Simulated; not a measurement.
**GeNH3 (triplet): correlated methods under varied settings at a displaced geometry (v1)**

What do other methods and options give for GeNH3 (triplet) at this geometry, and how long do they take?

Computed with an electronic-structure code, Gaussian basis. Level: the settings change from run to run.

27 further runs of the same task are left out: 12 that didn't finish, 15 set aside as unsound or not needed.

### Step 1. What is computed

The geometry is a PBE0/def2-TZVP stationary point (not a proven minimum) with its atoms shifted at random (size 0.040 Å). No spin-orbit coupling is included. The filled d shell of Ge may be among the frozen orbitals whatever the setting's name suggests; the logs give the count.

5 atoms, charge 0, spin multiplicity 3.

Atoms are counted from 1 here; the program's logs count them from 0.

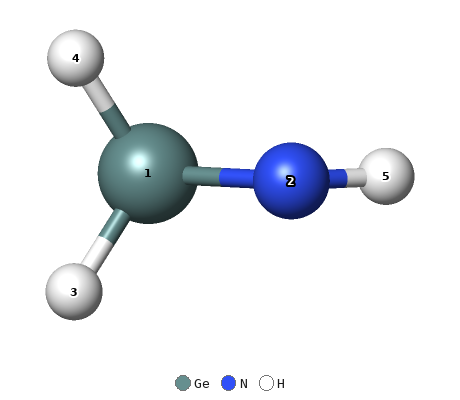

The structure; germanium teal, nitrogen blue, hydrogen white; atoms are numbered from 1 in the order of the file.

### Step 2. CCSD(T)/STO-3G

in.yaml

```yaml
crystal:
  periodic: [false, false, false]
  atoms:
    - {symbol: Ge, position_ang: [-0.046585, 0.002296, 0.307769]}
    - {symbol: N, position_ang: [0.195533, -0.013846, -1.552320]}
    - {symbol: H, position_ang: [0.758330, -1.214057, 0.756798]}
    - {symbol: H, position_ang: [0.655554, 1.242170, 0.786601]}
    - {symbol: H, position_ang: [-0.773817, -0.001171, -2.152056]}
basis:
  gaussian: {orbitals: STO-3G}
magnetization: {spin_polarized: false, initial_magnetization: 2}
hamiltonian: {xc: {name: PBE}}
correlation: {method: ccsd_t, electrons: valence}
accuracy: high
output: {forces: true}
```

The run is started by

```console
dft run in.yaml --threads 1 --pin off --events-out ev --progress --plain --max-ram 2393MiB
```

The log of the run, shortened:

```text
Functional definition: PBE
  name "PBE"
  cite "Perdew, Burke & Ernzerhof, Phys. Rev. Lett. 77, 3865 (1996) doi:10.1103/PhysRevLett.77.3865"
  parent pbe
[...]
380 factors; integrals over basis functions are off by at most 4.2e-9 eV
[...]
mean field -57370.27491612 eV, -2108.3187161985 hartree, gradient 2.9e-8 eV, S^2 2.000000; 0 other end points of the search recorded, 0 dependent functions left out
10 core orbitals not correlated: weight in the atoms' cores, before any rotation towards them, 0.999 or more for the frozen orbitals, at most 0.000 for the correlated occupied ones
reference -57335.78229291 eV, -2107.0511356754 hartree; 12, 10 occupied and 4, 6 virtual orbitals, 380 factors
second order -2.87973074 eV of doubles, -1.88816134 eV of singles
cycle   1  -4.53893754 eV  change    1.7e-1 eV  update   1.1e-1
[...]
cycle  27  -5.30685600 eV  change    1.4e-9 eV  update  5.3e-10
perturbative correction -0.06471794 eV, -0.0023783403 hartree
[...]
Total energy: -57341.15386685 eV, -2107.2485373766 hartree
Atom 0 at    -0.046585     0.002296     0.307769 Å, force     0.593208    -0.319058     0.229641 eV/Å
Atom 1 at     0.195533    -0.013846    -1.552320 Å, force    -1.081928     0.118737    -1.094038 eV/Å
Atom 2 at     0.758330    -1.214057     0.756798 Å, force    -0.551872     0.967341    -0.236394 eV/Å
Atom 3 at     0.655554     1.242170     0.786601 Å, force    -0.283644    -0.722497    -0.260841 eV/Å
Atom 4 at    -0.773817    -0.001171    -2.152056 Å, force     1.324237    -0.044524     1.361632 eV/Å
Dipole moment:    -0.296433     0.008525     0.083743 e Å
```

Run time: 7 s. Hardware: 1 thread of Arm Neoverse V2, shared host.

From the report: correlation -5.3716 eV; T1 0.060; largest double amplitude 0.07. The orbitals are Kohn-Sham ones, so correlation energy and T1 don't compare with those on Hartree-Fock orbitals.

### Step 3. CCSD on UHF/cc-pVDZ

in.yaml, as its differences from that of step 2:

```diff
@@ -9,7 +9,5 @@
 basis:
-  gaussian: {orbitals: STO-3G}
-magnetization: {spin_polarized: false, initial_magnetization: 2}
-hamiltonian: {xc: {name: PBE}}
-correlation: {method: ccsd_t, electrons: valence}
-accuracy: high
+  gaussian: {orbitals: cc-pVDZ}
+magnetization: {spin_polarized: true, initial_magnetization: 2}
+correlation: {method: ccsd, electrons: outside_noble_gas, diis_vectors: 12}
 output: {forces: true}
```

Same command.

The log of the run, shortened:

```text
Functional definition: HF
  name "HF"
  cite "Fock, Z. Phys. 61, 126 (1930) doi:10.1007/BF01340294"
  parent pbe
[...]
595 factors; integrals over basis functions are off by at most 8.7e-4 eV
[...]
mean field -57999.49846211 eV, -2131.4422550104 hartree, gradient 8.6e-6 eV, S^2 2.023594; 1 other end points of the search recorded, 0 dependent functions left out
determinant -57999.49846211 eV, -2131.4422550104 hartree, with singles and doubles -58006.45117017 eV, -2131.6977623188 hartree
determinant -57997.79453481 eV, -2131.3796368370 hartree, with singles and doubles -58004.63430259 eV, -2131.6309936670 hartree
15 core orbitals not correlated: weight in the atoms' cores, before any rotation towards them, 0.998 or more for the frozen orbitals, at most 0.002 for the correlated occupied ones
reference -57999.49846211 eV, -2131.4422550104 hartree; 7, 5 occupied and 34, 36 virtual orbitals, 595 factors
second order -5.98818088 eV of doubles, -0.00000000 eV of singles
cycle   1  -6.95285835 eV  change   -1.5e-4 eV  update   1.3e-3
[...]
cycle  12  -6.95358329 eV  change    3.9e-7 eV  update   7.7e-7
[...]
Total energy: -58006.45204540 eV, -2131.6977944832 hartree
Atom 0 at    -0.046585     0.002296     0.307769 Å, force    -0.717679    -0.443149    -0.076937 eV/Å
Atom 1 at     0.195533    -0.013846    -1.552320 Å, force    -2.500657     0.121439    -2.258572 eV/Å
Atom 2 at     0.758330    -1.214057     0.756798 Å, force     0.224065    -0.429902     0.274959 eV/Å
Atom 3 at     0.655554     1.242170     0.786601 Å, force     0.433206     0.811053     0.338425 eV/Å
Atom 4 at    -0.773817    -0.001171    -2.152056 Å, force     2.561066    -0.059440     1.722125 eV/Å
Dipole moment:    -0.300554     0.014688     0.032211 e Å
```

Run time: 4.9 s. Hardware: 1 thread of Arm Neoverse V2, shared host.

From the report: ⟨S²⟩ of the determinant 2.024 (pure triplet: 2.00); correlation -6.9536 eV; T1 0.021; largest double amplitude 0.03.

### Step 4. NEVPT4(SD)(8,6)/STO-3G

in.yaml, as its differences from that of step 3:

```diff
@@ -9,5 +9,4 @@
 basis:
-  gaussian: {orbitals: cc-pVDZ}
-magnetization: {spin_polarized: true, initial_magnetization: 2}
-correlation: {method: ccsd, electrons: outside_noble_gas, diis_vectors: 12}
-output: {forces: true}
+  gaussian: {orbitals: STO-3G}
+magnetization: {spin_polarized: false, initial_magnetization: 2}
+correlation: {method: fic_nevpt4_sd, electrons: valence, active_space: {window: {electrons: 8, orbitals: 6}}}
```

Same command.

The log of the run, shortened:

```text
Functional definition: HF
  name "HF"
  cite "Fock, Z. Phys. 61, 126 (1930) doi:10.1007/BF01340294"
  parent pbe
[...]
285 factors; integrals over basis functions are off by at most 2.9e-5 eV
[...]
mean field -57338.57364588 eV, -2107.1537160051 hartree, gradient 1.4e-6 eV, S^2 2.000000; 0 other end points of the search recorded, 0 dependent functions left out
reference -57338.57364588 eV, -2107.1537160051 hartree; 22, 20 occupied and 4, 6 virtual orbitals, 285 factors
state -57339.38485758 eV, -2107.1835274852 hartree
state -57339.38485758 eV, -2107.1835274852 hartree; corrected -57341.09263102 eV, -2107.2462870014 hartree
state -57339.17982328 eV, -2107.1759926136 hartree
state -57339.17982328 eV, -2107.1759926136 hartree; corrected -57341.09572741 eV, -2107.2464007915 hartree
state -57339.17982328 eV, -2107.1759926136 hartree; corrected -57341.09572741 eV, -2107.2464007915 hartree
the orbitals are reached from a further start. From the first start the search ends at -57339.38483481 eV, -2107.1835266482 hartree
WARN: the results are in doubt because another end's mean lies 0.205 eV lower, and its corrected mean 0.003 eV higher
Total energy: -57341.09572741 eV, -2107.2464007915 hartree
In doubt: another end's mean lies 0.205 eV lower, and its corrected mean 0.003 eV higher
```

Run time: 0.96 s. Hardware: 1 thread of Arm Neoverse V2, shared host.

From the report: 225 determinants; active occupations 2.00, 1.99, 1.97, 1.01, 1.00, 0.03. Mind the lines of doubt at the end of the log.

### Step 5. CCSDT(Q)/B/6-31G

in.yaml, as its differences from that of step 4:

```diff
@@ -9,4 +9,6 @@
 basis:
-  gaussian: {orbitals: STO-3G}
+  gaussian: {orbitals: 6-31G}
 magnetization: {spin_polarized: false, initial_magnetization: 2}
-correlation: {method: fic_nevpt4_sd, electrons: valence, active_space: {window: {electrons: 8, orbitals: 6}}}
+hamiltonian: {xc: {name: PBE0}, pseudopotentials: {relativity: scalar}}
+correlation: {method: ccsdt_q_b, electrons: outside_noble_gas}
+output: {forces: true}
```

Launched as before.

The log of the run, shortened:

```text
Functional definition: PBE0
  name "PBE0"
  cite "Adamo & Barone, J. Chem. Phys. 110, 6158 (1999) doi:10.1063/1.478522"
  cite "Perdew, Burke & Ernzerhof, Phys. Rev. Lett. 77, 3865 (1996) doi:10.1103/PhysRevLett.77.3865"
  parent pbe
[...]
843 factors; integrals over basis functions are off by at most 7.0e-8 eV
[...]
mean field -58507.61679886 eV, -2150.1152594709 hartree, gradient 2.0e-6 eV, S^2 2.000000; 0 other end points of the search recorded, 0 dependent functions left out
[...]
15 core orbitals not correlated: weight in the atoms' cores, before any rotation towards them, 0.993 or more for the frozen orbitals, at most 0.004 for the correlated occupied ones
reference -58462.99842749 eV, -2148.4755645667 hartree; 7, 5 occupied and 22, 24 virtual orbitals, 843 factors
second order -4.04034051 eV of doubles, -0.31173664 eV of singles
cycle   1  -4.51548077 eV  change   -1.7e-1 eV  update   8.1e-2
[...]
cycle  20  -4.94817852 eV  change   -7.8e-8 eV  update   6.4e-7
perturbative correction -0.01263998 eV, -0.0004645106 hartree
[...]
Total energy: -58467.95924599 eV, -2148.6578712841 hartree
Relativity: scalar
Atom 0 at    -0.046585     0.002296     0.307769 Å, force    -0.806035    -0.420598     0.444164 eV/Å
Atom 1 at     0.195533    -0.013846    -1.552320 Å, force    -2.440280     0.120594    -2.401451 eV/Å
Atom 2 at     0.758330    -1.214057     0.756798 Å, force     0.330413    -0.596320     0.318298 eV/Å
Atom 3 at     0.655554     1.242170     0.786601 Å, force     0.516580     0.960067     0.384856 eV/Å
Atom 4 at    -0.773817    -0.001171    -2.152056 Å, force     2.399322    -0.063743     1.254133 eV/Å
Dipole moment:    -0.347754     0.017153     0.097690 e Å
```

It took 97 s on 1 thread of Arm Neoverse V2, shared host; peak memory 1.3 GiB.

From the report: correlation -4.9608 eV; T1 0.020; largest double amplitude 0.04. The orbitals are Kohn-Sham ones, so correlation energy and T1 don't compare with those on Hartree-Fock orbitals.

### Step 6. All runs side by side

Where basis and cores are those of an earlier UCCSDT(Q)/cc-pVDZ run (-58006.6796 eV), and the state is the same kind, the miss against it is given. † marks a result that the program doubts.

| level | correlated | functions | energy (eV) | from UCCSDT(Q) (meV) | time |
| --- | --- | --- | --- | --- | --- |
| CCSD(T)/STO-3G (on PBE orbitals) | valence | 26 | -57341.1539 |  | 7 s |
| CCSD on UHF/cc-pVDZ | outside noble gas | 56 | -58006.4520 | 227.6 | 4.9 s |
| NEVPT4(SD)(8,6)/STO-3G † | valence | 26 | -57341.0957 |  | 0.96 s |
| CCSDT(Q)/B/6-31G (on PBE0 orbitals, relativity set) | outside noble gas | 44 | -58467.9592 |  | 97 s |

### Step 7. Summary of results

| quantity | value |
| --- | --- |
| runs | 4 |
| quickest | NEVPT4(SD)(8,6)/STO-3G †, 0.96 s |
| slowest | CCSDT(Q)/B/6-31G (on PBE0 orbitals, relativity set), 97 s |

In words: Total energies in different bases, with other cores or another treatment of relativity can't be set against each other. CCSDT(Q)/B/6-31G (on PBE0 orbitals, relativity set) took 101 times as long as NEVPT4(SD)(8,6)/STO-3G †; the jobs differ in more than the method.
